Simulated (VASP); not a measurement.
## A VASP study of PbS (Galena) (r2SCAN + rVV10): structure first, properties next

Aim: relax PbS (Galena) with r2SCAN + rVV10, compute its properties on that cell and hold them against experiment. The steps: full relaxation (r2SCAN + rVV10), single point with fields (r2SCAN + rVV10), bands along the symmetry lines (r2SCAN + rVV10), total and projected DOS (r2SCAN + rVV10), volume scan with r2SCAN + rVV10, fit for r2SCAN + rVV10 and vibrations at Γ (r2SCAN + rVV10). The start is a cell from a database of measured crystal structures.

Main program and level: VASP 6.6.1; r2SCAN with rVV10; plane waves and PAW (Pb_d, S).

Experimental background.

“The high-pressure alpha/beta phase transition in lead sulphide (PbS): X-ray powder diffraction and quantum mechanical calculations” (2002, arxiv:cond-mat/0210013) reports for PbS, alpha, rock salt (B1), by angle-dispersive powder XRD in DAC, EOS fit (CVT-grown crystals, methanol/ethanol medium, NaCl pressure standard): bulk modulus (b0 from Birch-Murnaghan EOS fit) 51 ± 1.2 GPa [zero-pressure value from EOS fit to compression data].

The database entry behind the starting cell differs from later determinations by our own check (about 0.1 % short), so it need not match the best structure at ambient conditions.

**1. The structure**

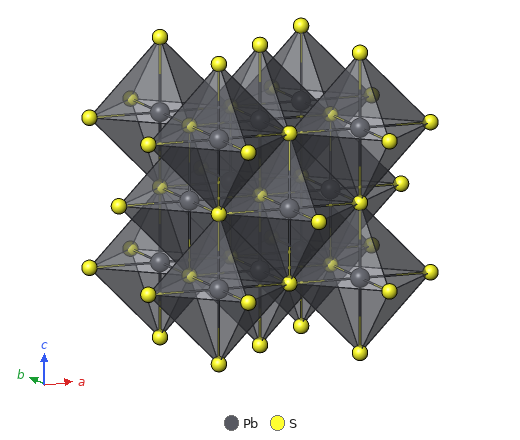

The cell as given, slightly off an axis (lead dark grey, sulfur yellow). This picture shows the conventional cell, with its axes. Some periodic images of atoms are drawn too.

**2. Full relaxation (r2SCAN + rVV10)**

The start need not lie at this functional's minimum. ISIF = 3 frees volume, shape and positions, and EDIFFG sets the threshold on forces and stress at which the search stops. r2SCAN adds the kinetic-energy density, costs more than a GGA and is run with LASPH. LUSE_VDW switches on a nonlocal correlation term for dispersion.

INCAR reads:

```
SYSTEM = PbS
PREC = Accurate
ENCUT = 400
EDIFF = 1E-06
NELM = 100
ISMEAR = 0
SIGMA = 0.05
LREAL = .FALSE.
ALGO = Normal
METAGGA = R2SCAN
LUSE_VDW = .TRUE.
IVDW_NL = 2
BPARAM = 11.95
CPARAM = 0.0093
LASPH = .TRUE.
NBANDS = 16
LORBIT = 11
LWAVE = .FALSE.
LCHARG = .FALSE.
KPAR = 2
IBRION = 2
NSW = 60
ISIF = 3
EDIFFG = -0.01
```

POSCAR reads:

```
PbS
1.0
    0.0000000000      2.9657500000      2.9657500000
    2.9657500000      0.0000000000      2.9657500000
    2.9657500000      2.9657500000      0.0000000000
Pb S
1 1
Direct
    0.0000000000      0.0000000000      0.0000000000
    0.5000000000      0.5000000000      0.5000000000
```

KPOINTS reads:

```
Automatic mesh
0
Gamma
7 7 7
0 0 0
```

PAW data sets: Pb_d and S (PBE family, release 64).

Command:

```console
> mpirun -np 2 vasp_std
```

Log:

```text
[banner, memory and clock lines left out]
running    2 mpi-ranks, on    1 nodes
 distrk:  each k-point on    1 cores,    2 groups
 distr:  one band on    1 cores,    1 groups

 POSCAR found type information on POSCAR PbS
 POSCAR found :  2 types and       2 ions
|                                                                             |
|               ----> ADVICE to this user running VASP <----                  |
|                                                                             |
|     You have switched on vdW-DFT.                                           |
|     This routine was written and supplied by Jiri Klimes. We recommend      |
|     that you carefully read and cite the following publications:            |
|       J. Klimes, D.R. Bowler, A. Michelides                                 |
|          J. Phys.: Cond Matt. 22 022201 (2010)                              |
|       J. Klimes, D.R. Bowler, A. Michelides                                 |
|          Phys. Rev. B. 83, 195131 (2011)                                    |
|     and references therein.                                                 |
|                                                                             |

|                                                                             |
|               ----> ADVICE to this user running VASP <----                  |
|                                                                             |
|     You enforced a specific xc type in the INCAR file but a different       |
|     [... a line on the potential file left out ...]
|     I HOPE YOU KNOW WHAT YOU ARE DOING!                                     |
|                                                                             |

 LDA part: xc-table for (None), standard interpolation
 POSCAR, INCAR and KPOINTS ok, starting setup
 FFT: planning ... GRIDC
 FFT: planning ... GRID_SOFT
 FFT: planning ... GRID
 WAVECAR not read
 entering main loop
       N       E                     dE             d eps       ncg     rms          rms(c)
Total rVV10 correction in eV:      0.4741986    21.8498792
Total rVV10 correction in eV:      0.4741986    21.8498792
DAV:   1     0.920376677307E+02    0.92038E+02   -0.85671E+03   640   0.109E+03
DAV:   2    -0.597921672796E+02   -0.15183E+03   -0.14680E+03   720   0.308E+02
DAV:   3    -0.699752697153E+02   -0.10183E+02   -0.10157E+02   824   0.859E+01
DAV:   4    -0.701756332270E+02   -0.20036E+00   -0.20032E+00   808   0.147E+01
DAV:   5    -0.701848190132E+02   -0.91858E-02   -0.91856E-02   976   0.269E+00    0.469E+00
Total rVV10 correction in eV:      0.4847934    21.8498785
Total rVV10 correction in eV:      0.4847934    21.8498785
DAV:   6    -0.651011599442E+02    0.50837E+01   -0.22518E+00   792   0.266E+01    0.376E+00
Total rVV10 correction in eV:      0.4932466    21.8498784
Total rVV10 correction in eV:      0.4932466    21.8498784
DAV:   7    -0.650918956610E+02    0.92643E-02   -0.28067E-01   800   0.448E+00    0.237E+00
Total rVV10 correction in eV:      0.4966176    21.8498784
Total rVV10 correction in eV:      0.4966176    21.8498784
DAV:   8    -0.651036410637E+02   -0.11745E-01   -0.17523E-02   872   0.185E+00    0.870E-01
Total rVV10 correction in eV:      0.5000621    21.8498784
Total rVV10 correction in eV:      0.5000621    21.8498784
DAV:   9    -0.651067274065E+02   -0.30863E-02   -0.58734E-03   680   0.864E-01    0.214E-01
Total rVV10 correction in eV:      0.4996176    21.8498784
Total rVV10 correction in eV:      0.4996176    21.8498784
DAV:  10    -0.651067040543E+02    0.23352E-04   -0.81957E-04   912   0.482E-01    0.860E-02
Total rVV10 correction in eV:      0.5001294    21.8498784
Total rVV10 correction in eV:      0.5001294    21.8498784
DAV:  11    -0.651068351523E+02   -0.13110E-03   -0.22904E-04   752   0.119E-01    0.447E-02
Total rVV10 correction in eV:      0.5003124    21.8498784
Total rVV10 correction in eV:      0.5003124    21.8498784
DAV:  12    -0.651068106017E+02    0.24551E-04   -0.11254E-04   824   0.172E-01    0.181E-02
Total rVV10 correction in eV:      0.5003382    21.8498784
Total rVV10 correction in eV:      0.5003382    21.8498784
DAV:  13    -0.651068122149E+02   -0.16132E-05   -0.47986E-06   816   0.176E-02    0.484E-03
Total rVV10 correction in eV:      0.5003091    21.8498784
Total rVV10 correction in eV:      0.5003091    21.8498784
DAV:  14    -0.651068110252E+02    0.11897E-05   -0.31193E-06   688   0.268E-02    0.110E-03
Total rVV10 correction in eV:      0.5003086    21.8498784
Total rVV10 correction in eV:      0.5003086    21.8498784
DAV:  15    -0.651068109919E+02    0.33343E-07   -0.10261E-07   464   0.305E-03
Total rVV10 correction in eV:      0.5003104    21.8498784
Total rVV10 correction in eV:      0.5003104    21.8498784
Total rVV10 correction in eV:      0.5003098    21.8498784
Total rVV10 correction in eV:      0.5003098    21.8498784
   1 F= -.65106811E+02 E0= -.65106811E+02  d E =-.651068E+02
 curvature:   0.00 expect dE= 0.000E+00 dE for cont linesearch  0.000E+00
 trial: gam= 0.00000 g(F)=  0.926E-62 g(S)=  0.118E-02 ort = 0.000E+00 (trialstep = 0.100E+01)
 search vector abs. value=  0.118E-02
 bond charge predicted
       N       E                     dE             d eps       ncg     rms          rms(c)
Total rVV10 correction in eV:      0.5000723    21.8498784
Total rVV10 correction in eV:      0.5000723    21.8498784
DAV:   1    -0.651216889278E+02   -0.14878E-01   -0.47408E-01   800   0.118E+01    0.713E-01
Total rVV10 correction in eV:      0.5017841    21.8498783
Total rVV10 correction in eV:      0.5017841    21.8498783
DAV:   2    -0.651090349965E+02    0.12654E-01   -0.27133E-02   832   0.275E+00    0.260E-01
Total rVV10 correction in eV:      0.5026556    21.8498783
Total rVV10 correction in eV:      0.5026556    21.8498783
DAV:   3    -0.651070879419E+02    0.19471E-02   -0.80410E-03   848   0.154E+00    0.592E-02
Total rVV10 correction in eV:      0.5027346    21.8498783
Total rVV10 correction in eV:      0.5027346    21.8498783
DAV:   4    -0.651071139780E+02   -0.26036E-04   -0.20162E-04   808   0.124E-01    0.450E-02
Total rVV10 correction in eV:      0.5028545    21.8498783
Total rVV10 correction in eV:      0.5028545    21.8498783
DAV:   5    -0.651071196409E+02   -0.56629E-05   -0.31200E-05   800   0.564E-02    0.139E-02
Total rVV10 correction in eV:      0.5028897    21.8498783
Total rVV10 correction in eV:      0.5028897    21.8498783
DAV:   6    -0.651071190468E+02    0.59402E-06   -0.45318E-06   832   0.158E-02
Total rVV10 correction in eV:      0.5029123    21.8498783
Total rVV10 correction in eV:      0.5029123    21.8498783
Total rVV10 correction in eV:      0.5029018    21.8498783
Total rVV10 correction in eV:      0.5029018    21.8498783
   2 F= -.65107119E+02 E0= -.65107119E+02  d E =-.308055E-03
 trial-energy change:   -0.000308  1 .order   -0.000342   -0.001177    0.000493
 step:   0.6783(harm=  0.7047)  dis= 0.00000  next Energy=   -65.107199 (dE=-0.388E-03)
 bond charge predicted
       N       E                     dE             d eps       ncg     rms          rms(c)
Total rVV10 correction in eV:      0.5029786    21.8498783
Total rVV10 correction in eV:      0.5029786    21.8498783
DAV:   1    -0.651087205061E+02   -0.16009E-02   -0.48768E-02   808   0.373E+00    0.231E-01
Total rVV10 correction in eV:      0.5024272    21.8498784
Total rVV10 correction in eV:      0.5024272    21.8498784
DAV:   2    -0.651073932143E+02    0.13273E-02   -0.28095E-03   824   0.897E-01    0.838E-02
Total rVV10 correction in eV:      0.5021501    21.8498784
Total rVV10 correction in eV:      0.5021501    21.8498784
DAV:   3    -0.651071959256E+02    0.19729E-03   -0.83010E-04   840   0.497E-01    0.196E-02
Total rVV10 correction in eV:      0.5021265    21.8498784
Total rVV10 correction in eV:      0.5021265    21.8498784
DAV:   4    -0.651072022409E+02   -0.63153E-05   -0.20835E-05   808   0.397E-02    0.147E-02
Total rVV10 correction in eV:      0.5020892    21.8498784
Total rVV10 correction in eV:      0.5020892    21.8498784
DAV:   5    -0.651072062015E+02   -0.39606E-05   -0.34097E-06   768   0.186E-02    0.423E-03
Total rVV10 correction in eV:      0.5020795    21.8498784
Total rVV10 correction in eV:      0.5020795    21.8498784
DAV:   6    -0.651072068231E+02   -0.62154E-06   -0.38624E-07   432   0.513E-03
Total rVV10 correction in eV:      0.5020726    21.8498784
Total rVV10 correction in eV:      0.5020726    21.8498784
Total rVV10 correction in eV:      0.5020769    21.8498784
Total rVV10 correction in eV:      0.5020769    21.8498784
   3 F= -.65107207E+02 E0= -.65107207E+02  d E =-.395831E-03
 curvature:  -0.35 expect dE=-0.347E-07 dE for cont linesearch -0.347E-07
 trial: gam=-0.00910 g(F)=  0.121E-60 g(S)=  0.992E-07 ort = 0.108E-04 (trialstep = 0.936E+00)
 search vector abs. value=  0.108E-09
 reached required accuracy - stopping structural energy minimisation
```

Run time: 2.5 min. Hardware: 2 MPI ranks of AMD EPYC 7R43, shared host; peak memory 0.46 GiB.

Lines that name or quote the potential files are left out of all logs, and their timing lines are given in words.

OUTCAR, selected parts (step 2):

```text
ion  position               nearest neighbor table
   1  0.000  0.000  0.000-   2 2.97   2 2.97   2 2.97   2 2.97   2 2.97   2 2.97
   2  0.500  0.500  0.500-   1 2.97   1 2.97   1 2.97   1 2.97   1 2.97   1 2.97

  LATTYP: Found a face centered cubic cell.
 ALAT       =     5.9315000000

 Subroutine GETGRP returns: Found 48 space group operations
 (whereof 48 operations were pure point group operations)

The static configuration has the point symmetry O_h .

 Found     20 irreducible k-points:

   k-points           NKPTS =     20   k-points in BZ     NKDIM =     20   number of bands    NBANDS=     16

   dimension x,y,z NGX =    28 NGY =   28 NGZ =   28
   dimension x,y,z NGXF=    56 NGYF=   56 NGZF=   56

   ENCUT  =  400.0 eV  29.40 Ry    5.42 a.u.   6.84  6.84  6.84*2*pi/ulx,y,z

   NELECT =      20.0000    total number of electrons

 k-points in reciprocal lattice and weights: Automatic mesh
   0.00000000  0.00000000  0.00000000       0.003
   0.14285714  0.00000000  0.00000000       0.023
   0.28571429  0.00000000  0.00000000       0.023
   0.42857143  0.00000000  0.00000000       0.023
   0.14285714  0.14285714  0.00000000       0.017
   0.28571429  0.14285714  0.00000000       0.070
   0.42857143  0.14285714  0.00000000       0.070
  -0.42857143  0.14285714  0.00000000       0.070
  -0.28571429  0.14285714  0.00000000       0.070
[...]
-0.42857143  0.42857143  0.14285714       0.070
  -0.28571429  0.42857143  0.14285714       0.070

 average (electrostatic) potential at core
       1 -97.7543       2 -88.4798

 E-fermi :   5.6476

 k-point     1 :       0.0000    0.0000    0.0000
  band No.  band energies     occupation
    ...
      6      -8.5610      2.00000
      7      -0.5059      2.00000
      8       3.3010      2.00000
      9       3.3010      2.00000
     10       3.3010      2.00000
     11      11.1366      0.00000
     12      11.1366      0.00000
     13      11.1366      0.00000
     14      12.7149      0.00000
     15      12.7149      0.00000
    ...

 k-point     2 :       0.1429    0.0000    0.0000
  band No.  band energies     occupation
    ...
      6      -8.3859      2.00000
      7      -1.1333      2.00000
      8       3.3575      2.00000
      9       3.3575      2.00000
     10       3.7825      2.00000
     11       9.6240      0.00000
     12      10.1465      0.00000
     13      10.1466      0.00000
     14      12.6180      0.00000
     15      13.1956      0.00000
    ...

 k-point     3 :       0.2857    0.0000    0.0000
  band No.  band energies     occupation
    ...
      6      -7.9177      2.00000
      7      -2.3473      2.00000
      8       3.5106      2.00000
      9       3.5106      2.00000
     10       4.6247      2.00000
     11       7.7850      0.00000
     12       8.7621      0.00000
     13       8.7621      0.00000
     14      12.9899      0.00000
     15      14.3096      0.00000
    ...

  Total        0.0011709      0.0011709      0.0011709      0.0000000      0.0000000      0.0000000
  in kB        0.0357329      0.0357329      0.0357329      0.0000000      0.0000000      0.0000000
  external PRESSURE =       0.0357329 kB  Pullay stress =       0.0000000 kB

  energy-cutoff  :      400.00
  volume of cell :       52.50
      direct lattice vectors                 reciprocal lattice vectors
     0.000000000  2.971936985  2.971936985    -0.168240445  0.168240445  0.168240445
     2.971936985  0.000000000  2.971936985     0.168240445 -0.168240445  0.168240445
     2.971936985  2.971936985 -0.000000000     0.168240445  0.168240445 -0.168240445

 POSITION                                       TOTAL-FORCE (eV/Angst)
 -----------------------------------------------------------------------------------
      0.00000      0.00000      0.00000         0.000000      0.000000      0.000000
      2.97194      2.97194      2.97194        -0.000000     -0.000000     -0.000000
 -----------------------------------------------------------------------------------
    total drift:                                0.000000      0.000000      0.000000

  FREE ENERGIE OF THE ION-ELECTRON SYSTEM (eV)
  ---------------------------------------------------
  free  energy   TOTEN  =       -65.1072068231 eV

  energy  without entropy=      -65.1072068231  energy(sigma->0) =      -65.10720682

 reached required accuracy - stopping structural energy minimisation

 total charge
# of ion       s       p       d       tot
------------------------------------------
    1        1.484   0.486   9.839  11.809
    2        1.337   2.360   0.000   3.696
--------------------------------------------------
tot          2.820   2.846   9.839  15.505

[... 3 further parts left out ...]
```

CONTCAR:

```
PbS
   1.00000000000000
     0.0000000000000000    2.9719369846552550    2.9719369846552550
     2.9719369846552550    0.0000000000000000    2.9719369846552550
     2.9719369846552550    2.9719369846552550   -0.0000000000000000
  Pb              S
     1     1
Direct
     0.0000000000000000    0.0000000000000000    0.0000000000000000
     0.5000000000000000    0.5000000000000000    0.5000000000000000
```

The gap is read on the k-mesh alone, so it is an upper bound where the band edges lie off the mesh. The PAW data sets were made with PBE, which is usual practice but a small mismatch for other functionals. The run keeps the 48 symmetry operations of its start, so it cannot find a distortion of lower symmetry.

Relaxation path:

| step | energy less that of the first step (eV) | largest force (eV/Å) | pressure (GPa) | volume (Å³) |
| --- | --- | --- | --- | --- |
| 1 | 0.0000 | 0.0000 | 0.39 | 52.17 |
| 2 | -0.0003 | 0.0000 | -0.16 | 52.65 |
| 3 | -0.0004 | 0.0000 | 0.00 | 52.50 |

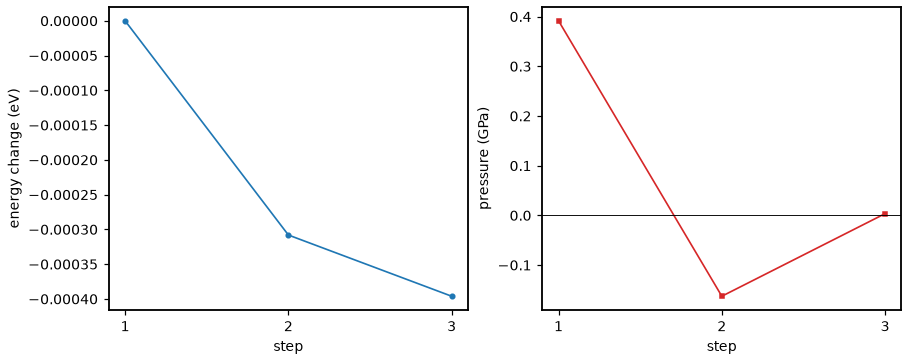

Energy and pressure along the relaxation.

| conventional cell, symmetrised | before | after | change |
| --- | --- | --- | --- |
| a (Å) | 5.931 | 5.944 | +0.2 % |
| b (Å) | 5.931 | 5.944 | +0.2 % |
| c (Å) | 5.931 | 5.944 | +0.2 % |
| volume (Å³/atom) | 26.09 | 26.25 | +0.6 % |

Final coordinates:

```cif
data_structure
_symmetry_space_group_name_H-M 'P 1'
_symmetry_Int_Tables_number 1
_cell_length_a 4.2030
_cell_length_b 4.2030
_cell_length_c 4.2030
_cell_angle_alpha 60.000
_cell_angle_beta 60.000
_cell_angle_gamma 60.000
_cell_volume 52.50
loop_
_atom_site_label
_atom_site_type_symbol
_atom_site_fract_x
_atom_site_fract_y
_atom_site_fract_z
_atom_site_occupancy
Pb1 Pb 0.00000 0.00000 0.00000 1
S2 S 0.50000 0.50000 0.50000 1
```

This step gave:

```yaml
electrons: 20
bands: 16
irreducible_k_points: 20
symmetry_operations: 48
free_energy_toten: -65.1072 eV
fermi_energy: 5.648 eV
pressure: 0.003573 GPa
metallic: no
valence_top_at_k: 0.4286, 0, 0
conduction_bottom_at_k: 0.4286, 0, 0
least_direct_gap_at_k: 0.4286, 0, 0
scf_cycles_over_all_ionic_steps: 27
gap_on_the_k_mesh: 1.117 eV
least_direct_gap_on_the_k_mesh: 1.117 eV
```

It ends with forces that vanish by symmetry and a pressure of 0.00 GPa. The volume lies +0.6 % from that of the database's start.

(Part 1 of 5 ends here.)

[Lines on the potential files, build, host, timing and source positions are cut from VASP's logs without a mark.]

[Logs are printed without paths, hosts, clocks, repeated set-up lines and the standing remarks that a program may print on its own settings, such as how far it seeks lower states.]

[Hosts, paths, dates, database ids (printed as entryN), source tags and the programs' standing remarks are cut or masked in the printed files.]

[A measured line is paired with the nearest computed mode of its activity, which favours agreement.]

[In band tables of VASP the shares of atoms and orbitals are scaled to a sum of 1 inside the atoms' spheres.]
